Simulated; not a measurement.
**Geometry relaxation of ZrW₁₅S₃₂ (part 1 of 4)**

- system: ZrW₁₅S₃₂ (defect cell, 48 atoms in the cell)
- method: DFT PBE, scalar-relativistic, plane waves, PAW, spin-polarised

The structure derives from a Materials Project entry.

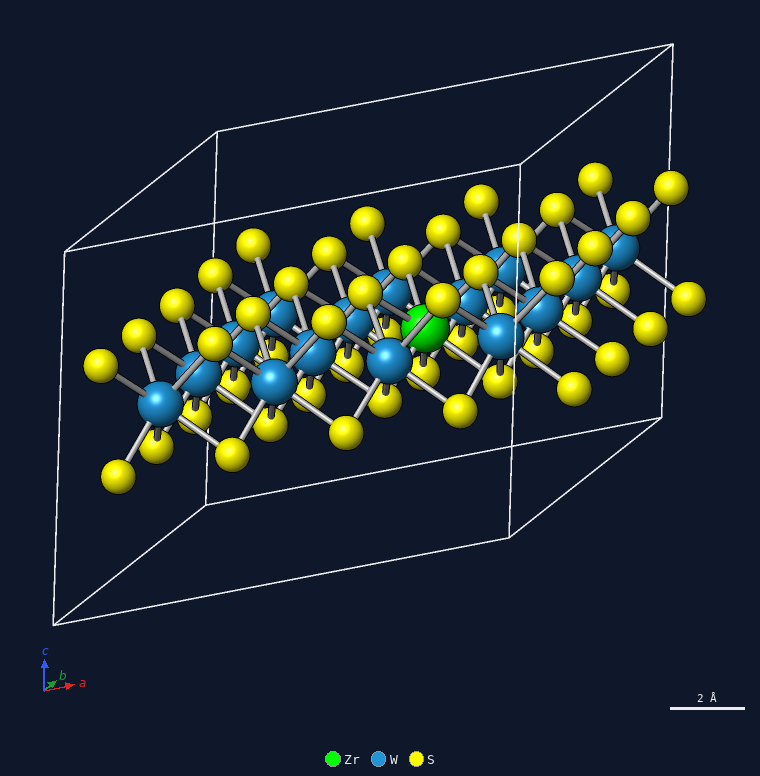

*The structure as given in the input (ball-and-stick view of the cell of the calculation, with the vacuum cut short, seen slightly off an axis; bonded neighbours outside the cell are drawn too). An atom can appear more than once, as a periodic image.*

Near neighbours in the periodic cell (some may lie outside the picture): Zr has 6 S at 2.33 to 2.51 Å; W has 6 S at 2.32 to 2.49 Å; S has 3 W at 2.34 to 2.47 Å; S has 2 W at 2.32 to 2.49 Å and 1 Zr at 2.33 to 2.51 Å.

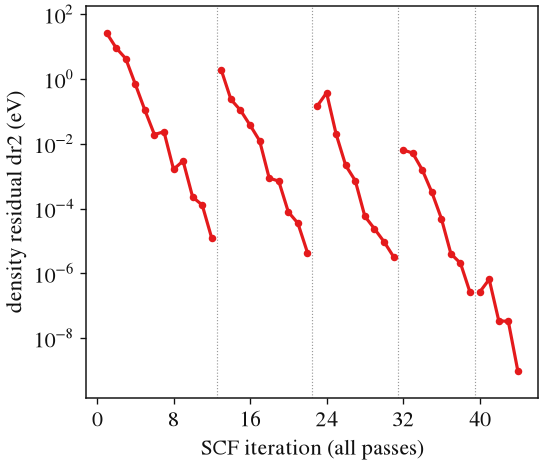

*Convergence of the self-consistent field: density residual dr2 against the SCF iteration. The dotted lines part the SCF passes of the relaxation: geometry steps, rejected trials and re-solves on a re-selected basis.*

The 5 passes take 5 to 12 iterations each, 44 in all.

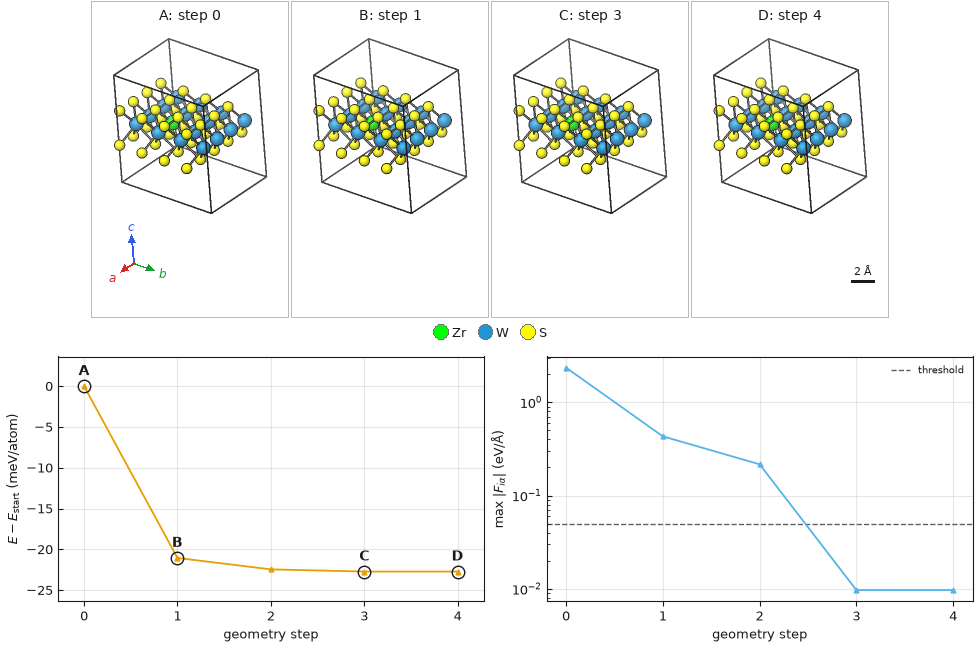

*Frames of the relaxation (ball-and-stick view of the cell of the calculation, with the vacuum cut short (origin shifted), seen slightly off an axis) above the curves, on which the letters mark them (the first geometry is step 0 here and step 1 in the log).*

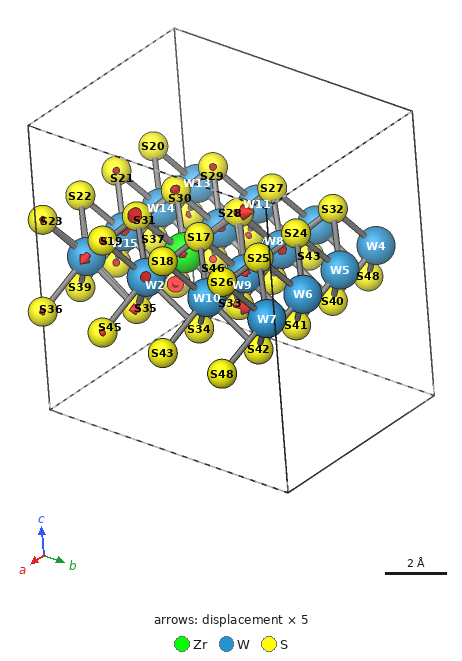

*Start (faint) and end (solid) with the displacements as red arrows, magnified 5 times (ball-and-stick view of the cell of the calculation, with the vacuum cut short (origin shifted), seen slightly off an axis).*

The largest moves, 0.17 Å, are those of S33 and S47. By element the largest moves are S 0.17 Å, W 0.09 Å, Zr 0.06 Å. The cell stays as it was. Among the contacts that change: Zr1–S28 2.332 → 2.515 Å, Zr1–S31 2.374 → 2.515 Å, Zr1–S33 2.379 → 2.515 Å, Zr1–S30 2.422 → 2.515 Å. Among the angles that change: S33–W9–S41 85.6° → 80.8°, S28–Zr1–S33 82.7° → 77.9°, Zr1–S31–W3 86.2° → 82.1°. The energy falls by 22.7 meV per atom in 4 geometry steps. The largest force component goes from 2.3 to 0.0097 eV/Å. (Atoms are counted from 1 in the order of the input.)

The input and output of the run follow.

**Input**
```yaml
crystal:
  lattice:
    - [6.367032, 11.028024, 0.0]
    - [12.734065, 0.0, 0.0]
    - [1.591758, 2.757006, -16.950578]
  atoms:
    - { symbol: Zr, position: [0.6628671984, 0.4194563595, 0.0027253229], spin: 0.5 }
    - { symbol: W, position: [0.91703028, 0.414145803, -0.0021788939] }
    - { symbol: W, position: [0.9136384704, 0.1663819635, 0.0032338413] }
    - { symbol: W, position: [0.166667, 0.916666, 0.0] }
    - { symbol: W, position: [0.416667, 0.916666, 0.0] }
    - { symbol: W, position: [0.666667, 0.916666, 0.0] }
    - { symbol: W, position: [0.916667, 0.916666, 0.0] }
    - { symbol: W, position: [0.417287631, 0.669020869, 0.0028210045] }
    - { symbol: W, position: [0.6668742994, 0.6694491514, -0.0039611854] }
    - { symbol: W, position: [0.916667, 0.666666, 0.0] }
    - { symbol: W, position: [0.166667, 0.416666, 0.0] }
    - { symbol: W, position: [0.4183371176, 0.4146651877, -0.0008019804] }
    - { symbol: W, position: [0.166667, 0.166666, 0.0] }
    - { symbol: W, position: [0.416667, 0.166666, 0.0] }
    - { symbol: W, position: [0.6692537385, 0.1664483778, -0.0015468865] }
    - { symbol: W, position: [0.166667, 0.666666, 0.0] }
    - { symbol: S, position: [0.810333, 0.583334, 0.092] }
    - { symbol: S, position: [0.060333, 0.583334, 0.092] }
    - { symbol: S, position: [0.060333, 0.333334, 0.092] }
    - { symbol: S, position: [0.310333, 0.083334, 0.092] }
    - { symbol: S, position: [0.560333, 0.083334, 0.092] }
    - { symbol: S, position: [0.810333, 0.083334, 0.092] }
    - { symbol: S, position: [0.060333, 0.083334, 0.092] }
    - { symbol: S, position: [0.560333, 0.833334, 0.092] }
    - { symbol: S, position: [0.810333, 0.833334, 0.092] }
    - { symbol: S, position: [0.060333, 0.833334, 0.092] }
    - { symbol: S, position: [0.310333, 0.583334, 0.092] }
    - { symbol: S, position: [0.5610592714, 0.5806220728, 0.0918295096], spin: 0.5 }
    - { symbol: S, position: [0.310333, 0.333334, 0.092] }
    - { symbol: S, position: [0.5566698833, 0.3316790396, 0.0917851712], spin: 0.5 }
    - { symbol: S, position: [0.8106387714, 0.3302423313, 0.0891412864], spin: 0.5 }
    - { symbol: S, position: [0.310333, 0.833334, 0.092] }
    - { symbol: S, position: [0.608367434, 0.5790031357, 0.9082523039], spin: 0.5 }
    - { symbol: S, position: [0.856333, 0.583334, 0.908] }
    - { symbol: S, position: [0.8604912029, 0.332332647, 0.9068550739], spin: 0.5 }
    - { symbol: S, position: [0.106333, 0.083334, 0.908] }
    - { symbol: S, position: [0.356333, 0.083334, 0.908] }
    - { symbol: S, position: [0.606333, 0.083334, 0.908] }
    - { symbol: S, position: [0.856333, 0.083334, 0.908] }
    - { symbol: S, position: [0.356333, 0.833334, 0.908] }
    - { symbol: S, position: [0.606333, 0.833334, 0.908] }
    - { symbol: S, position: [0.856333, 0.833334, 0.908] }
    - { symbol: S, position: [0.106333, 0.583334, 0.908] }
    - { symbol: S, position: [0.356333, 0.583334, 0.908] }
    - { symbol: S, position: [0.106333, 0.333334, 0.908] }
    - { symbol: S, position: [0.356333, 0.333334, 0.908] }
    - { symbol: S, position: [0.606901016, 0.3336188156, 0.9115290152], spin: 0.5 }
    - { symbol: S, position: [0.106333, 0.833334, 0.908] }
magnetization:
  spin_polarized: true
basis:
  ecutwfc: 420
  fft_grid_basis: typed
kpoints:
  mp_grid: { grid: [1, 1, 1] }
hamiltonian:
  xc: pbe
  pseudopotentials: { kind: paw }
scf:
  occupations: { method: gaussian, width: 0.05 }
output:
  forces: true
  stress: false
  eigenvalues: false
  bader: false
  write_density: false
  volumetric_format: npy
  populations: true
relax:
  adjacent_minimum: "off"
  max_steps: 30
  f_tol: 0.05
```

Run as:
```bash
dft run input.yaml --threads 4 --pin off --max-ram 10240MiB --backend cpu --events-out ev --progress --plain --runs-dir out
```

**Log**
```
settings of this run that can trade accuracy for cost: output.eigenvalues: false. Do not mix this run's numbers with those of runs without the same settings; the input reference describes each key
Engine: dft, aarch64-unknown-linux-gnu
Pseudopotentials: kind: paw
Pseudopotential: Zr, paw, valence charge 12, recommended cutoff 420 eV (normal), Zr.paw
Pseudopotential: W, paw, valence charge 14, recommended cutoff 420 eV (normal), W.paw
Pseudopotential: S, paw, valence charge 6, recommended cutoff 420 eV (normal), S.paw
Functional definition: PBE
  parameter kappa = 0.804
  parameter beta = 0.06672455060314922
  exchange = pbe_x(kappa = kappa, mu = beta*pi^2/3)
  correlation = pbe_c(beta = beta)
Crystal: 48 atoms, lattice volume = 2380.396 Å³
Basis set: ecut = 420 eV, 46563 PW (Γ), exchange–correlation on 180×180×240 points (8 copies of the dense FFT grid, shifted against one another)
Bands: 257, of which v1, the nominal top of the filled ones, is band 207 counted from 1 (206 counted from 0)
Symmetry: 1 space group operations
Space group: P1 (ITA 1), of the structure as read, at distance tolerance 1.3e-4 Å
Magnetic group: BNS 1.1 (UNI 1), of the structure as read, at distance tolerance 1.3e-4 Å
k-points: 1
Non-local potential: Zr, projectors of the file, l = 0: 3, l = 1: 2, l = 2: 2, l = 3: 2
Non-local potential: W, projectors of the file, l = 0: 3, l = 1: 2, l = 2: 2, l = 3: 1
Non-local potential: S, projectors of the file, l = 0: 2, l = 1: 2, l = 2: 2
PAW form: soft (Blöchl's): semilocal exchange-correlation on the pseudo side does not see the compensation charge
PAW one-centre angular grid: Zr, 590 points (default); XC on 64 Gauss nodes
PAW one-centre angular grid: W, 590 points (default); XC on 64 Gauss nodes
PAW one-centre angular grid: S, 110 points (default); XC on 64 Gauss nodes
Initial density: superposition of atomic densities (neutral atoms: chi_scale 0, normalization atom)
Starting moments: Σ|m| = 3.5 μB on 7 of 48 sites
Initial wavefunctions: pseudopotential atomic-orbital guess
Functional: x = pbe(κ = 0.804, μ = 0.2195149727645171), c = pbe(β = 0.06672455060314922)
SCF iter   1: F=—  HF=-188862.633825 eV  |F-HF|=—  |Δ(HF+E_count)|=         —  Δρ=1.48e-2 (↑1.40e-2 ↓1.48e-2)  dr2=2.64e1  dr2_m=2.25e-1  M=0.000 μB ∫|m|=1.060 μB  β_m=0.30  ethr=3.10e-3  ⟨swp⟩=8.0  Hψ=2463  notcnv=0
Mixer restart at iter 1: flushing history
preconditioner: auto → Resta (q_TF=auto, 2.038 Å⁻¹)  ε∞=3.2  [insulator: Δε(μ)=0.429 eV  Ē_g=8.718 eV  σ=0.050 eV  W_gap=1.00  n_scr=330 (ndim 8)  ℏωp=12.9 eV  f_vac=0.600  D(μ)=0.00/eV (n_scr^D=0)  ε∞_Penn≈3.2  vacuum switching on, ρ_ref=5.5e-3 e/Å³]
spin=Collinear: Resta preconditioning applied to the charge; magnetization (m = ρ↑ − ρ↓) channel mixes plain (no charge-response kernel on spin).
SCF iter   2: F=—  HF=-188860.985651 eV  |F-HF|=—  |Δ(HF+E_count)|=    1.65e0  Δρ=9.30e-3 (↑8.70e-3 ↓9.30e-3)  dr2=9.13e0  dr2_m=1.24e-1  M=0.000 μB ∫|m|=0.839 μB  β_m=0.47  ethr=3.10e-3  ⟨swp⟩=2.0  Hψ=794  notcnv=0  defer=75
SCF iter   3: F=—  HF=-188861.839558 eV  |F-HF|=—  |Δ(HF+E_count)|=   8.54e-1  Δρ=4.45e-3 (↑3.98e-3 ↓4.45e-3)  dr2=4.28e0  dr2_m=2.35e-2  M=0.000 μB ∫|m|=0.413 μB  β_m=0.44  ethr=2.21e-3  ⟨swp⟩=3.0  Hψ=779  notcnv=0  defer=75
SCF iter   4: F=—  HF=-188861.997763 eV  |F-HF|=—  |Δ(HF+E_count)|=   1.58e-1  Δρ=2.22e-3 (↑2.08e-3 ↓2.22e-3)  dr2=6.98e-1  dr2_m=8.00e-3  M=0.000 μB ∫|m|=0.266 μB  β_m=0.47  ethr=1.03e-3  ⟨swp⟩=3.5  Hψ=794  notcnv=0  defer=64
SCF iter   5: F=—  HF=-188862.057716 eV  |F-HF|=—  |Δ(HF+E_count)|=   6.00e-2  Δρ=9.75e-4 (↑9.32e-4 ↓9.75e-4)  dr2=1.10e-1  dr2_m=2.28e-3  M=0.000 μB ∫|m|=0.166 μB  β_m=0.52  ethr=1.68e-4  ⟨swp⟩=2.0  Hψ=749  notcnv=0  defer=64
SCF iter   6: F=—  HF=-188862.059987 eV  |F-HF|=—  |Δ(HF+E_count)|=         —  Δρ=3.42e-4 (↑3.42e-4 ↓3.07e-4)  dr2=1.93e-2  dr2_m=3.54e-4  M=0.000 μB ∫|m|=0.060 μB  β_m=0.52  ethr=2.65e-5  ⟨swp⟩=2.0  Hψ=798  notcnv=0  defer=64
SCF iter   7: F=—  HF=-188862.062596 eV  |F-HF|=—  |Δ(HF+E_count)|=   2.61e-3  Δρ=2.51e-4 (↑2.51e-4 ↓2.51e-4)  dr2=2.35e-2  dr2_m=7.33e-5  M=-0.000 μB ∫|m|=0.036 μB  β_m=0.52  ethr=4.67e-6  ⟨swp⟩=2.5  Hψ=801  notcnv=0  defer=64
SCF iter   8: F=—  HF=-188862.061252 eV  |F-HF|=—  |Δ(HF+E_count)|=   1.34e-3  Δρ=1.08e-4 (↑1.08e-4 ↓9.86e-5)  dr2=1.63e-3  dr2_m=3.89e-5  M=0.000 μB ∫|m|=0.028 μB  β_m=0.63  ethr=4.67e-6  ⟨swp⟩=2.0  Hψ=680  notcnv=0  defer=64
SCF iter   9: F=—  HF=-188862.062191 eV  |F-HF|=—  |Δ(HF+E_count)|=   9.39e-4  Δρ=9.14e-5 (↑9.14e-5 ↓8.46e-5)  dr2=2.94e-3  dr2_m=7.23e-6  M=0.000 μB ∫|m|=0.014 μB  β_m=0.63  ethr=3.93e-7  ⟨swp⟩=3.0  Hψ=738  notcnv=0  defer=64
SCF iter  10: F=—  HF=-188862.062054 eV  |F-HF|=—  |Δ(HF+E_count)|=   1.37e-4  Δρ=2.81e-5 (↑2.81e-5 ↓2.49e-5)  dr2=2.26e-4  dr2_m=1.44e-6  M=0.000 μB ∫|m|=0.007 μB  β_m=0.57  ethr=3.93e-7  ⟨swp⟩=2.0  Hψ=680  notcnv=0  defer=64
SCF iter  11: F=—  HF=-188862.062062 eV  |F-HF|=—  |Δ(HF+E_count)|=   8.23e-6  Δρ=1.90e-5 (↑1.90e-5 ↓1.73e-5)  dr2=1.28e-4  dr2_m=3.18e-7  M=0.000 μB ∫|m|=0.004 μB  β_m=0.47  ethr=5.47e-8  ⟨swp⟩=2.5  Hψ=767  notcnv=0  defer=64
SCF iter  12: F=-188862.062044 eV  HF=-188862.062053 eV  |F-HF|=8.73e-6  |Δ(HF+E_count)|=   8.97e-6  Δρ=7.53e-6 (↑7.42e-6 ↓7.53e-6)  dr2=1.20e-5  dr2_m=1.41e-7  M=0.000 μB ∫|m|=0.003 μB  ethr=1.51e-8  ⟨swp⟩=2.5  Hψ=1691  notcnv=0
WARN: the starting moments were not kept: the SCF closed with an absolute magnetisation of 2.5e-3 μB, where they sum to 3.5 μB in size (7 sites). That is at most 0.1 of that sum. Measured as dr2_m measures the in/out step, that magnetisation stands 6.9e-8 eV from none, at or under the dr2_threshold of 6.3e-5 eV: it is no larger than a step whose dr2_m would equal this threshold. The system may hold no moment; this SCF shows only that its start led to no more than that. To try another start: raise the starting moments (crystal.atoms[].spin, magnetization.per_species, magnetization.initial_magnetization, or on a non-collinear deck that types none of these the spinor_matrix: blocks that start its atoms; where the total moment is fixed, keep their sum and leave initial_magnetization as it is; typed ones take the place of any that the run laid by itself, positive ones on a crystal's lanthanoids without a Hubbard term where scf.initial_density.shell_occupations: [] is typed) or, if the notice of its spin-set hold's release reads "site moments contracting" or "site moments show no strong build", lengthen the hold (scf.mixing.spin_hold: { on: { confirm: 4 } }). Each may lead to a state that holds a moment. A second SCF, from the converged charge density, with the starting moments and any scf.initial_density.shell_occupations laid on it anew, would have followed, and was not run: the deck does not ask for one (magnetization.retry_lost_moments is false, the default). To let it run, set magnetization.retry_lost_moments: true and run the deck again, where that key's refused combinations let it; where memory then withholds it, that run's warning says so.
SCF 1 converged in 12 iterations: F = -188862.062044 eV  dr2 = 1.20e-5
  greatest PAW one-centre occupation: 1.000 electrons in one spin orbital (limit 2), on the W atom at site 15 (counted from 0), in its partial waves of l = 0
relax step   1: F+E_penalty+E_count = -188862.06204443 eV  Δ(F+E_penalty+E_count) = +0.000e0 eV  max|allowed force component| = 2.349e0 eV/Å  Δτ_max = 0.0000 Å  (12 SCF iters, dr2 threshold 6.25e-5 eV, accepted)
Initial density: handed on by an earlier stage of this run
Starting moments: Σ|m| = 3.5 μB on 7 of 48 sites; this step starts from the density that it was given
Initial wavefunctions: those handed on with the density
iter 1 solved again at ethr=4.63e-4 eV; its pass at ethr=3.10e-3 eV (dr2=1.92e0 eV) is discarded
```

Run time: the run behind this (48 atoms in its input) took 2.9 min (wall time) on 4 threads of Arm Neoverse V1, with a peak memory of 3.7 GiB. The host was shared with other jobs. The program was a development build.
